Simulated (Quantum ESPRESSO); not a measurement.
Run report: FeSi2, relaxation of cell and atoms (part 1 of 2)

System: FeSi2 (P4/mmm, 3 atoms in the cell).
Method: Kohn-Sham DFT of a periodic cell, PBEsol, GBRV 1.5 PBEsol, spin-polarised (Quantum ESPRESSO 7.5).

The structure derives from an entry of the Crystallography Open Database.

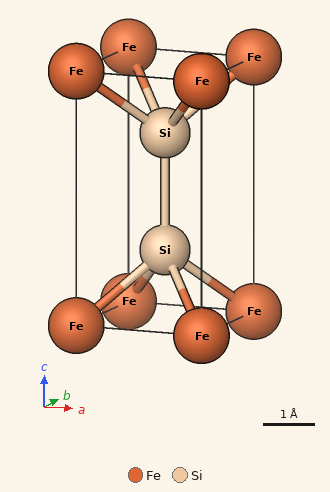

**Figure 1.** The input geometry (ball-and-stick view of the cell of the calculation, seen slightly off an axis). An atom can appear more than once, as a periodic image. Near neighbours in the periodic cell (some may lie outside the picture): Fe has 8 Si at 2.35 Å; Si has 4 Fe at 2.35 Å and 1 Si at 2.36 Å.

### Input file
```
&CONTROL
  calculation = 'vc-relax'
  prefix = 'pwscf'
  outdir = './tmp'
  pseudo_dir = './pseudo'
  tprnfor = .true.
  tstress = .true.
  disk_io = 'low'
  nstep = 40
  forc_conv_thr = 0.0004
  etot_conv_thr = 1d-05
/
&SYSTEM
  ibrav = 0
  nat = 3
  ntyp = 2
  ecutwfc = 56
  ecutrho = 448
  nbnd = 22
  occupations = 'smearing'
  smearing = 'fd'
  degauss = 0.00367493
  nspin = 2
  starting_magnetization(1) = 0.1875
  starting_magnetization(2) = 0
/
&ELECTRONS
  conv_thr = 6d-10
  electron_maxstep = 120
  mixing_beta = 0.3
/
&IONS
  ion_dynamics = 'bfgs'
/
&CELL
  cell_dynamics = 'bfgs'
  press = 0
  press_conv_thr = 0.3
/
ATOMIC_SPECIES
Fe    55.8450 fe_pbesol_v1.5.uspp.F.UPF
Si    28.0850 si_pbesol_v1.uspp.F.UPF
CELL_PARAMETERS bohr
   5.0720249185    0.0000000000    0.0000000000
   0.0000000000    5.0720249185    0.0000000000
   0.0000000000    0.0000000000    9.6905155671
ATOMIC_POSITIONS bohr
Fe     0.0000000000    0.0000000000    0.0000000000
Si     2.5360124592    2.5360124592    7.0740763640
Si     2.5360124592    2.5360124592    2.6164392031
K_POINTS automatic
4 4 2 0 0 0
```

Command:
```bash
OMP_NUM_THREADS=1 mpirun -n 2 pw.x -nk 2 -in pw.in > pw.out
```

### Output
```
This program is part of the open-source Quantum ESPRESSO suite
     for quantum simulation of materials; please cite
         "P. Giannozzi et al., J. Phys.:Condens. Matter 21 395502 (2009);
         "P. Giannozzi et al., J. Phys.:Condens. Matter 29 465901 (2017);
         "P. Giannozzi et al., J. Chem. Phys. 152 154105 (2020);
          URL
     in publications or presentations arising from this work. More details at

     Message from routine setup:
     using ibrav=0 with symmetry is DISCOURAGED, use correct ibrav instead

     K-points division:     npool     =       2
     Subspace diagonalization in iterative solution of the eigenvalue problem:
     a serial algorithm will be used

     G-vector sticks info
     --------------------
     sticks:   dense  smooth     PW     G-vecs:    dense   smooth      PW
     Sum         917     457    145                39909    14039    2513

     Using Slab Decomposition

     bravais-lattice index     =            0
     lattice parameter (alat)  =       5.0720  a.u.
     unit-cell volume          =     249.2927 (a.u.)^3
     number of atoms/cell      =            3
     number of atomic types    =            2
     number of electrons       =        24.00
     number of Kohn-Sham states=           22
     kinetic-energy cutoff     =      56.0000  Ry
     charge density cutoff     =     448.0000  Ry
     scf convergence threshold =      6.0E-10
     mixing beta               =       0.3000
     number of iterations used =            8  plain     mixing
     energy convergence thresh.=      1.0E-05
     force convergence thresh. =      4.0E-04
     press convergence thresh. =      3.0E-01
     Exchange-correlation= SLA  PW   PSX  PSC
                           (   1   4  10   8   0   0   0)
     nstep                     =           40

     celldm(1)=   5.072025  celldm(2)=   0.000000  celldm(3)=   0.000000
     celldm(4)=   0.000000  celldm(5)=   0.000000  celldm(6)=   0.000000

     crystal axes: (cart. coord. in units of alat)
               a(1) = (   1.000000   0.000000   0.000000 )
               a(2) = (   0.000000   1.000000   0.000000 )
               a(3) = (   0.000000   0.000000   1.910581 )

     reciprocal axes: (cart. coord. in units 2 pi/alat)
               b(1) = (  1.000000  0.000000  0.000000 )
               b(2) = (  0.000000  1.000000  0.000000 )
               b(3) = (  0.000000  0.000000  0.523401 )

     PseudoPot. # 1 for Fe read from file:
     fe_pbesol_v1.5.uspp.F.UPF
     Pseudo is Ultrasoft + core correction, Zval = 16.0
     Generated by new atomic code, or converted to UPF format
     Using radial grid of  861 points,  6 beta functions with:
                l(1) =   0
                l(2) =   0
                l(3) =   1
                l(4) =   1
                l(5) =   2
                l(6) =   2
     Q(r) pseudized with  8 coefficients,  rinner =    1.000   1.000   1.000
                                                       1.000   1.000

     PseudoPot. # 2 for Si read from file:
     si_pbesol_v1.uspp.F.UPF
     Pseudo is Ultrasoft + core correction, Zval =  4.0
     Generated by new atomic code, or converted to UPF format
     Using radial grid of  899 points,  6 beta functions with:
                l(1) =   0
                l(2) =   0
                l(3) =   1
                l(4) =   1
                l(5) =   2
                l(6) =   2
     Q(r) pseudized with  8 coefficients,  rinner =    0.900   0.900   0.900
                                                       0.900   0.900

     atomic species   valence    mass     pseudopotential
     Fe               16.00    55.84500     Fe( 1.00)
     Si                4.00    28.08500     Si( 1.00)

     Starting magnetic structure
     atomic species   magnetization
     Fe              0.188
     Si              0.000

     16 Sym. Ops., with inversion, found

   Cartesian axes

     site n.     atom                  positions (alat units)
         1        Fe     tau(   1) = (   0.0000000   0.0000000   0.0000000  )
         2        Si     tau(   2) = (   0.5000000   0.5000000   1.3947243  )
         3        Si     tau(   3) = (   0.5000000   0.5000000   0.5158569  )

     number of k points=    12  Fermi-Dirac smearing, width (Ry)=  0.0037
                       cart. coord. in units 2pi/alat
        k(    1) = (   0.0000000   0.0000000   0.0000000), wk =   0.0312500
        k(    2) = (   0.0000000   0.0000000  -0.2617005), wk =   0.0312500
        k(    3) = (   0.0000000   0.2500000   0.0000000), wk =   0.1250000
        k(    4) = (   0.0000000   0.2500000  -0.2617005), wk =   0.1250000
        k(    5) = (   0.0000000  -0.5000000   0.0000000), wk =   0.0625000
        k(    6) = (   0.0000000  -0.5000000  -0.2617005), wk =   0.0625000
        k(    7) = (   0.2500000   0.2500000   0.0000000), wk =   0.1250000
        k(    8) = (   0.2500000   0.2500000  -0.2617005), wk =   0.1250000
        k(    9) = (   0.2500000  -0.5000000   0.0000000), wk =   0.1250000
        k(   10) = (   0.2500000  -0.5000000  -0.2617005), wk =   0.1250000
        k(   11) = (  -0.5000000  -0.5000000   0.0000000), wk =   0.0312500
        k(   12) = (  -0.5000000  -0.5000000  -0.2617005), wk =   0.0312500

     Dense  grid:    39909 G-vectors     FFT dimensions: (  36,  36,  72)

     Smooth grid:    14039 G-vectors     FFT dimensions: (  25,  25,  48)

     Check: negative core charge=   -0.000013
     Generating pointlists ...
     new r_m :   0.3611 (alat units)  1.8313 (a.u.) for type    1
     new r_m :   0.3611 (alat units)  1.8313 (a.u.) for type    2

     Initial potential from superposition of free atoms

     starting charge      22.9987, renormalised to      24.0000
     Starting wfcs are   21 randomized atomic wfcs +    1 random wfcs

     Self-consistent Calculation

     iteration #  1     ecut=    56.00 Ry     beta= 0.30
     Davidson diagonalization with overlap
     ethr =  1.00E-02,  avg # of iterations =  4.7

     total energy              =    -269.23881355 Ry
     estimated scf accuracy    <       0.76788028 Ry

     total magnetization       =     1.29 Bohr mag/cell
     absolute magnetization    =     1.67 Bohr mag/cell

     iteration #  2     ecut=    56.00 Ry     beta= 0.30
     Davidson diagonalization with overlap
     ethr =  3.20E-03,  avg # of iterations =  2.1

     total energy              =    -269.26736954 Ry
     estimated scf accuracy    <       1.01824004 Ry

     total magnetization       =     0.63 Bohr mag/cell
     absolute magnetization    =     1.24 Bohr mag/cell

     iteration #  3     ecut=    56.00 Ry     beta= 0.30
     Davidson diagonalization with overlap
     ethr =  3.20E-03,  avg # of iterations =  1.3

     total energy              =    -269.37425012 Ry
     estimated scf accuracy    <       0.16394216 Ry

     total magnetization       =     1.07 Bohr mag/cell
     absolute magnetization    =     1.49 Bohr mag/cell

     iteration #  4     ecut=    56.00 Ry     beta= 0.30
     Davidson diagonalization with overlap
     ethr =  6.83E-04,  avg # of iterations =  1.7

     total energy              =    -269.39578097 Ry
     estimated scf accuracy    <       0.04014607 Ry

     total magnetization       =     0.86 Bohr mag/cell
     absolute magnetization    =     1.21 Bohr mag/cell

     iteration #  5     ecut=    56.00 Ry     beta= 0.30
     Davidson diagonalization with overlap
     ethr =  1.67E-04,  avg # of iterations =  1.7

     total energy              =    -269.40986608 Ry
     estimated scf accuracy    <       0.04787676 Ry

     total magnetization       =     0.50 Bohr mag/cell
     absolute magnetization    =     0.84 Bohr mag/cell

     iteration #  6     ecut=    56.00 Ry     beta= 0.30
     Davidson diagonalization with overlap
     ethr =  1.67E-04,  avg # of iterations =  1.0

     total energy              =    -269.40276883 Ry
     estimated scf accuracy    <       0.08002391 Ry

     total magnetization       =     0.52 Bohr mag/cell
     absolute magnetization    =     0.89 Bohr mag/cell

     iteration #  7     ecut=    56.00 Ry     beta= 0.30
     Davidson diagonalization with overlap
     ethr =  1.67E-04,  avg # of iterations =  1.1

     total energy              =    -269.41150297 Ry
     estimated scf accuracy    <       0.00209016 Ry

     total magnetization       =     0.38 Bohr mag/cell
     absolute magnetization    =     0.59 Bohr mag/cell

     iteration #  8     ecut=    56.00 Ry     beta= 0.30
     Davidson diagonalization with overlap
     ethr =  8.71E-06,  avg # of iterations =  1.8

     total energy              =    -269.41239616 Ry
     estimated scf accuracy    <       0.00219414 Ry

     total magnetization       =     0.38 Bohr mag/cell
     absolute magnetization    =     0.58 Bohr mag/cell

     iteration #  9     ecut=    56.00 Ry     beta= 0.30
     Davidson diagonalization with overlap
     ethr =  8.71E-06,  avg # of iterations =  1.7

     total energy              =    -269.41275921 Ry
     estimated scf accuracy    <       0.00086555 Ry

     total magnetization       =     0.37 Bohr mag/cell
     absolute magnetization    =     0.48 Bohr mag/cell

     iteration # 10     ecut=    56.00 Ry     beta= 0.30
     Davidson diagonalization with overlap
     ethr =  3.61E-06,  avg # of iterations =  2.6

     total energy              =    -269.41284070 Ry
     estimated scf accuracy    <       0.00024351 Ry

     total magnetization       =     0.37 Bohr mag/cell
     absolute magnetization    =     0.46 Bohr mag/cell

[... 52 further cycles ...]
     iteration #  7     ecut=    56.00 Ry     beta= 0.30
     Davidson diagonalization with overlap
     ethr =  7.46E-07,  avg # of iterations =  1.3

     total energy              =    -269.41357742 Ry
     estimated scf accuracy    <       0.00002609 Ry

     total magnetization       =     0.37 Bohr mag/cell
     absolute magnetization    =     0.43 Bohr mag/cell

     iteration #  8     ecut=    56.00 Ry     beta= 0.30
     Davidson diagonalization with overlap
     ethr =  1.09E-07,  avg # of iterations =  1.4

     total energy              =    -269.41358612 Ry
     estimated scf accuracy    <       0.00000676 Ry

     total magnetization       =     0.37 Bohr mag/cell
     absolute magnetization    =     0.44 Bohr mag/cell

     iteration #  9     ecut=    56.00 Ry     beta= 0.30
     Davidson diagonalization with overlap
     ethr =  2.82E-08,  avg # of iterations =  1.8

     total energy              =    -269.41358825 Ry
     estimated scf accuracy    <       0.00000157 Ry

     total magnetization       =     0.37 Bohr mag/cell
     absolute magnetization    =     0.44 Bohr mag/cell

     iteration # 10     ecut=    56.00 Ry     beta= 0.30
     Davidson diagonalization with overlap
     ethr =  6.56E-09,  avg # of iterations =  2.0

     total energy              =    -269.41358913 Ry
     estimated scf accuracy    <       0.00000015 Ry

     total magnetization       =     0.37 Bohr mag/cell
     absolute magnetization    =     0.44 Bohr mag/cell

     iteration # 11     ecut=    56.00 Ry     beta= 0.30
     Davidson diagonalization with overlap
     ethr =  6.26E-10,  avg # of iterations =  2.8

     total energy              =    -269.41358918 Ry
     estimated scf accuracy    <       0.00000008 Ry

     total magnetization       =     0.37 Bohr mag/cell
     absolute magnetization    =     0.44 Bohr mag/cell

     iteration # 12     ecut=    56.00 Ry     beta= 0.30
     Davidson diagonalization with overlap
     ethr =  3.52E-10,  avg # of iterations =  1.8

     total energy              =    -269.41358922 Ry
     estimated scf accuracy    <          9.0E-09 Ry

     total magnetization       =     0.37 Bohr mag/cell
     absolute magnetization    =     0.44 Bohr mag/cell

     iteration # 13     ecut=    56.00 Ry     beta= 0.30
     Davidson diagonalization with overlap
     ethr =  3.76E-11,  avg # of iterations =  2.5

     total energy              =    -269.41358923 Ry
     estimated scf accuracy    <          7.3E-10 Ry

     total magnetization       =     0.37 Bohr mag/cell
     absolute magnetization    =     0.44 Bohr mag/cell

     iteration # 14     ecut=    56.00 Ry     beta= 0.30
     Davidson diagonalization with overlap
     ethr =  3.02E-12,  avg # of iterations =  3.4

     total energy              =    -269.41358924 Ry
     estimated scf accuracy    <          6.0E-11 Ry

     total magnetization       =     0.37 Bohr mag/cell
     absolute magnetization    =     0.44 Bohr mag/cell

     iteration # 15     ecut=    56.00 Ry     beta= 0.30
     Davidson diagonalization with overlap
     ethr =  2.48E-13,  avg # of iterations =  2.4

     total energy              =    -269.41358924 Ry
     estimated scf accuracy    <          1.6E-11 Ry

     total magnetization       =     0.37 Bohr mag/cell
     absolute magnetization    =     0.44 Bohr mag/cell
```

Timing: the PBEsol cell relaxation behind this (3 atoms in its input) took 77 s on 2 MPI ranks of Arm Neoverse V2. The host was shared with other jobs.
